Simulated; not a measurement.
**Single-point calculation, with input and output: HoTl**

HoTl (4 atoms in the cell), computed with DFT, LDA, PAW with the program's default frozen-core files, scalar-relativistic, no spin polarisation.

The structure derives from an entry of the Crystallography Open Database. It belongs to a series of runs on one base structure; here: no spin polarisation, PAW files. Figures and captions count atoms from 1; the log counts them from 0 in places.

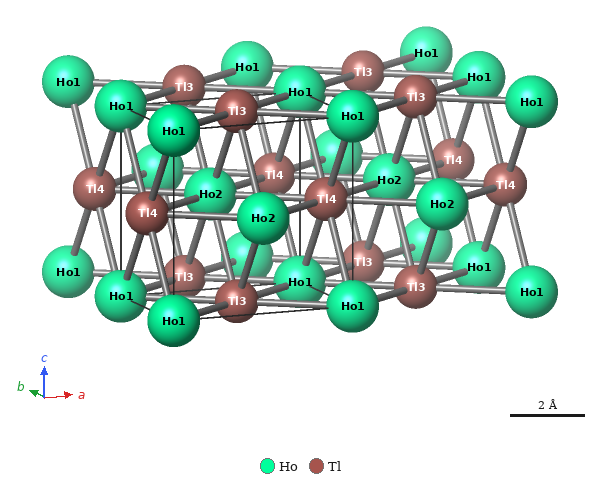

*The structure (ball-and-stick view of the cell of the calculation, repeated 2 × 2 × 1, seen slightly off an axis; atoms are numbered from 1 in the order of the input).*

Near neighbours in the crystal (not all of them lie inside the picture): Ho has 8 Tl at 3.23 Å; Tl has 8 Ho at 3.23 Å.

### The input
```yaml
crystal:
  lattice:
    - [0.0, 3.735, 3.735]
    - [3.735, 0.0, 0.0]
    - [0.0, 3.735, -3.735]
  atoms:
    - { symbol: Ho, position: [0.0, 0.0, 0.0] }
    - { symbol: Ho, position: [0.5, 0.0, 0.5] }
    - { symbol: Tl, position: [0.5, 0.5, 0.0] }
    - { symbol: Tl, position: [0.0, 0.5, 0.5] }
kpoints:
  mp_grid: { grid: [7, 9, 7] }
scf:
  occupations: { method: fermi_dirac, width: 0.05 }
hamiltonian:
  xc: lda
  pseudopotentials: { kind: paw }
output:
  forces: true
  stress: true
  eigenvalues: true
```

Launch command:
```bash
dft run input.yaml --threads 2 --pin off --max-ram 6144MiB --backend cpu --events-out ev --progress --plain --runs-dir out
```

### What the program printed
```
band count auto-derived: 43 (N_el = 68.0; filled up to band 34; 41 by the electrons, moments and atoms)
Engine: dft, aarch64-unknown-linux-gnu
Pseudopotentials: kind: paw
Pseudopotential: Ho, paw, valence charge 21, recommended cutoff 420 eV (normal), Ho.paw
Pseudopotential: Tl, paw, valence charge 13, recommended cutoff 420 eV (normal), Tl.paw
Functional definition: SPW92
  exchange = slater_x
  correlation = pw_c
Crystal: 4 atoms, lattice volume = 104.208 Å³
Basis set: ecut = 420 eV, 2045 PW (Γ)
Bands: 43, of which v1, the nominal top of the filled ones, is band 34 counted from 1 (33 counted from 0)
Symmetry: 32 space group operations
Space group: Pm-3m (ITA 221), of the structure as read, at distance tolerance 4.7e-5 Å
k-points: 50 of 441
Non-local potential: Ho, projectors of the file, l = 0: 3, l = 1: 2, l = 2: 2, l = 3: 3
Non-local potential: Tl, projectors of the file, l = 0: 2, l = 1: 2, l = 2: 2, l = 3: 1
PAW form: soft (Blöchl's): semilocal exchange-correlation on the pseudo side does not see the compensation charge
PAW frozen core: Ho, regenerated for the run's functional, and the local potential with it (the file was generated under x = pbe(κ = 0.804, μ = 0.2195149727645171), c = pbe(β = 0.06672455060314922))
PAW frozen core: Tl, regenerated for the run's functional, and the local potential with it (the file was generated under x = pbe(κ = 0.804, μ = 0.2195149727645171), c = pbe(β = 0.06672455060314922))
PAW one-centre angular grid: Ho, 590 points (default); XC on 64 Gauss nodes
PAW one-centre angular grid: Tl, 590 points (default); XC on 64 Gauss nodes
Initial density: superposition of atomic densities (neutral atoms: chi_scale 0, normalization atom), corrected by the library's trained network
Initial wavefunctions: pseudopotential atomic-orbital guess
Functional: x = slater, c = lda
SCF iter   1: F=—  HF=-44490.428863 eV  |F-HF|=—  |Δ(HF+E_count)|=         —  Δρ=6.20e-2  dr2=3.56e0  ethr=1.77e-3  ⟨swp⟩=6.0  Hψ=7855  notcnv=0  defer=3
preconditioner: auto → Kerker (q_TF=auto, 2.541 Å⁻¹)  [metal: Δε(μ)=0.004 eV  Ē_g=9.580 eV  σ=0.050 eV  W_gap=0.02  n_scr=30 (ndim 8)  ℏωp=29.1 eV  f_vac=0.000  D(μ)=64.76/eV (n_scr^D=2076)]
SCF iter   2: F=—  HF=-44490.287625 eV  |F-HF|=—  |Δ(HF+E_count)|=   1.41e-1  Δρ=2.92e-2  dr2=8.33e-1  ethr=1.77e-3  ⟨swp⟩=1.9  Hψ=2679  notcnv=0  defer=8
SCF iter   3: F=—  HF=-44490.295616 eV  |F-HF|=—  |Δ(HF+E_count)|=   7.99e-3  Δρ=3.30e-2  dr2=3.35e-1  ethr=1.22e-3  ⟨swp⟩=1.7  Hψ=2177  notcnv=0  defer=11
SCF iter   4: F=—  HF=-44490.364163 eV  |F-HF|=—  |Δ(HF+E_count)|=   6.85e-2  Δρ=5.48e-2  dr2=8.75e-1  ethr=4.93e-4  ⟨swp⟩=2.0  Hψ=2541  notcnv=0  defer=24  recentre
SCF iter   5: F=—  HF=-44490.250084 eV  |F-HF|=—  |Δ(HF+E_count)|=   1.14e-1  Δρ=6.03e-3  dr2=1.73e-2  ethr=4.93e-4  ⟨swp⟩=1.3  Hψ=2255  notcnv=0  defer=21
SCF iter   6: F=—  HF=-44490.246216 eV  |F-HF|=—  |Δ(HF+E_count)|=   3.87e-3  Δρ=1.83e-3  dr2=3.74e-3  ethr=2.54e-5  ⟨swp⟩=2.0  Hψ=2418  notcnv=0  defer=20
SCF iter   7: F=—  HF=-44490.245737 eV  |F-HF|=—  |Δ(HF+E_count)|=   4.79e-4  Δρ=1.10e-3  dr2=8.40e-4  ethr=5.50e-6  ⟨swp⟩=2.5  Hψ=3531  notcnv=0  defer=20
SCF iter   8: F=—  HF=-44490.246163 eV  |F-HF|=—  |Δ(HF+E_count)|=   4.26e-4  Δρ=1.30e-3  dr2=5.33e-4  ethr=1.23e-6  ⟨swp⟩=2.0  Hψ=3973  notcnv=0  defer=20
SCF iter   9: F=—  HF=-44490.245928 eV  |F-HF|=—  |Δ(HF+E_count)|=   2.35e-4  Δρ=8.13e-4  dr2=2.68e-4  ethr=7.83e-7  ⟨swp⟩=2.0  Hψ=2230  notcnv=0  defer=20
SCF iter  10: F=—  HF=-44490.245843 eV  |F-HF|=—  |Δ(HF+E_count)|=   8.49e-5  Δρ=1.99e-4  dr2=2.98e-5  ethr=3.94e-7  ⟨swp⟩=1.0  Hψ=2130  notcnv=0  defer=20
SCF iter  11: F=—  HF=-44490.245848 eV  |F-HF|=—  |Δ(HF+E_count)|=   4.88e-6  Δρ=7.08e-5  dr2=3.17e-6  ethr=4.38e-8  ⟨swp⟩=2.1  Hψ=3288  notcnv=0  defer=20
SCF iter  12: F=—  HF=-44490.245847 eV  |F-HF|=—  |Δ(HF+E_count)|=   4.32e-7  Δρ=1.30e-5  dr2=6.20e-8  ethr=1.47e-10  ⟨swp⟩=7.3  Hψ=12396  notcnv=0
SCF iter  13: F=—  HF=-44490.245847 eV  |F-HF|=—  |Δ(HF+E_count)|=   3.59e-8  Δρ=1.65e-5  dr2=9.20e-8  ethr=9.12e-11  ⟨swp⟩=4.4  Hψ=7837  notcnv=0
SCF iter  14: F=-44490.245847 eV  HF=-44490.245847 eV  |F-HF|=8.21e-9  |Δ(HF+E_count)|=   8.85e-9  Δρ=3.59e-6  dr2=9.62e-9  ethr=9.12e-11  ⟨swp⟩=4.0  Hψ=6368  notcnv=0
SCF 1 converged in 14 iterations: F = -44490.245847 eV  dr2 = 9.62e-9
  greatest PAW one-centre occupation: 0.998 electrons in one spin orbital (limit 2), on the Ho atom at site 1 (counted from 0), in its partial waves of l = 0
```

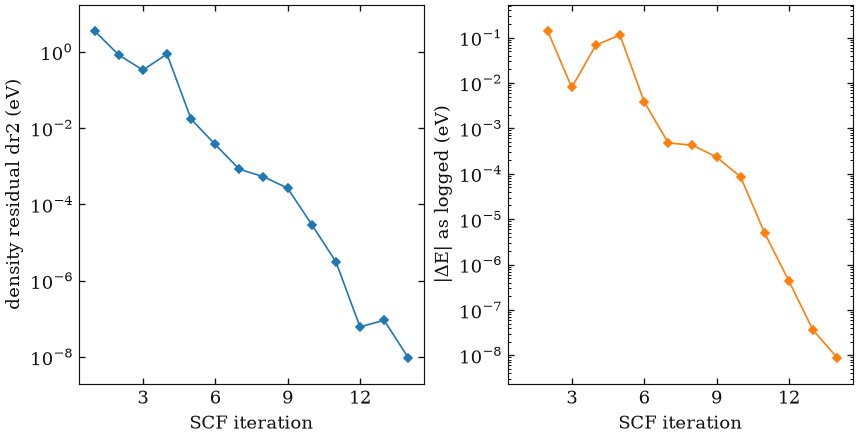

*Convergence of the self-consistent field: density residual dr2 and size of the energy change against the SCF iteration.*

The residual comes down, with one marked jump up, by a factor of about 2.5, at step 4.

```
SCF converged after 14 iterations
Free energy (F): -44490.245847 eV
Harris-Foulkes:  -44490.245847 eV  (|F-HF|=8.21e-9)
Internal energy: -44489.666046 eV  (E = F + TS)
E sigma→0 (E₀):  -44489.955947 eV
Entropy (-TS):   -0.579802 eV (-144.950 meV/atom)
Fermi energy:    13.229307 eV
--- Per-component energies (eV) ---
  E_band       = 181.926099
  E_kinetic    = 1404.556951
  E_local      = -9218.064715  (includes V_loc(G=0)·N_el)
  E_nonlocal   = 1957.962963
  E_hartree    = 3896.304276
  E_xc         = -838.884541
  E_vxc        = -726.086910  (∫ρ·V_xc dr)
  E_paw        = -33334.011892  (= ΣΔE_a)
  E_vpaw       = -1029.061420  (= ΣTr[D̂ρ^β])
  E_aug_tail   = 0.000119  (compensation charges beyond the density's cutoff)
  E_ewald      = -8360.694408
  E_core_change = 3.165199  (= ΣΔE_core)
  E_smearing   = -0.579802  (= −TS)
  E_closure    = -0.000000  (closes the sum)
  Σ components = -44490.245847   (vs F -44490.245847, Δ=0.00e0)
--- Forces (eV/Å), atoms counted from 1 ---
  atom   1  Ho     0.00000000    -0.00000000    -0.00000000
  atom   2  Ho    -0.00000000    -0.00000000    -0.00000000
  atom   3  Tl    -0.00000000    -0.00000000    -0.00000000
  atom   4  Tl    -0.00000000    -0.00000000    -0.00000000
  max |Σ_I F_I| component: 1.34e-29 eV/Å
--- Stress (GPa, compression-positive) ---
       -0.861694      -0.000000       0.000000
       -0.000000      -0.952821       0.000000
        0.000000       0.000000      -0.952821
  P = ⅓ Tr σ = -0.9224 GPa (-9.224 kbar)
--- Band table (eV; the first three rows and the last of 50) ---
  k-point 0: bands = ["-33.2879", "-33.2685", "-8.8169", "-8.8169", "-8.5854", "-8.5853", "-8.5853", "-8.5356", "1.5779", "1.5784", "1.5786", "1.7151", "1.7301", "1.7301", "1.8403", "1.8407", "1.8407", "2.0617", "4.1887", "6.9430", "12.0731", "12.0731", "13.0775", "13.0903", "13.0904", "13.0904", "13.1031", "13.1031", "13.1032", "13.1173", "13.1173", "13.1730", "13.1903", "13.2277", "13.2803", "13.2803", "13.7401", "13.9979", "13.9981", "16.9188", "16.9188", "16.9191", "16.9334"]
  k-point 1: bands = ["-33.2869", "-33.2694", "-8.8095", "-8.8057", "-8.6013", "-8.5972", "-8.5836", "-8.5387", "1.5889", "1.5974", "1.6011", "1.7124", "1.7356", "1.7429", "1.8348", "1.8353", "1.8427", "2.0367", "4.3281", "6.8652", "11.7138", "12.1451", "13.0635", "13.0834", "13.0860", "13.0975", "13.1033", "13.1048", "13.1063", "13.1073", "13.1192", "13.1736", "13.1858", "13.1984", "13.2255", "13.2730", "13.8694", "13.9443", "14.2625", "15.9040", "16.4927", "16.5703", "16.9871"]
  k-point 2: bands = ["-33.2841", "-33.2720", "-8.7868", "-8.7744", "-8.6432", "-8.6301", "-8.5782", "-8.5472", "1.6160", "1.6474", "1.6665", "1.7024", "1.7510", "1.7748", "1.8137", "1.8200", "1.8441", "1.9676", "4.7293", "6.5670", "11.3669", "12.3488", "12.9018", "13.0567", "13.0967", "13.0991", "13.1039", "13.1147", "13.1190", "13.1204", "13.1252", "13.1733", "13.1766", "13.1848", "13.2184", "13.2544", "13.5721", "13.5818", "14.8342", "15.0421", "15.9254", "15.9998", "17.1456"]
  k-point 49: bands = ["-33.2692", "-33.2683", "-8.8175", "-8.8128", "-8.8085", "-8.8062", "-8.5498", "-8.5381", "1.5917", "1.5942", "1.7124", "1.7307", "1.7310", "1.7336", "1.7344", "1.7402", "2.0421", "2.0549", "6.8821", "6.9690", "11.7586", "11.8592", "12.0852", "12.1398", "13.0738", "13.0822", "13.1066", "13.1143", "13.1181", "13.1186", "13.1866", "13.1880", "13.2009", "13.2031", "13.2261", "13.2392", "13.2740", "13.2759", "14.0546", "14.1879", "16.6272", "16.8001", "16.9793"]
```

### Key numbers

| quantity | value |
| --- | --- |
| outcome | converged |
| space group (tolerance 0.01 Å) | Pm-3m (221) |
| electrons treated | 68 |
| free energy | −44490.2458 eV |
| Fermi energy | 13.229 eV |
| pressure | −0.92 GPa |
| largest force (length of the vector) | under 0.001 eV/Å |
| hardware | 2 threads of Arm Neoverse V1, 24 GiB of memory available, shared host |
| wall time | 10 s (CPU time 20 s) |
| peak memory | 0.46 GiB |

### Remarks

The f shell of Ho is treated without spin polarisation, U or localised f states, so volume, moduli and energies can differ much from those of the real material. Spin–orbit coupling is left out, which matters for Tl.
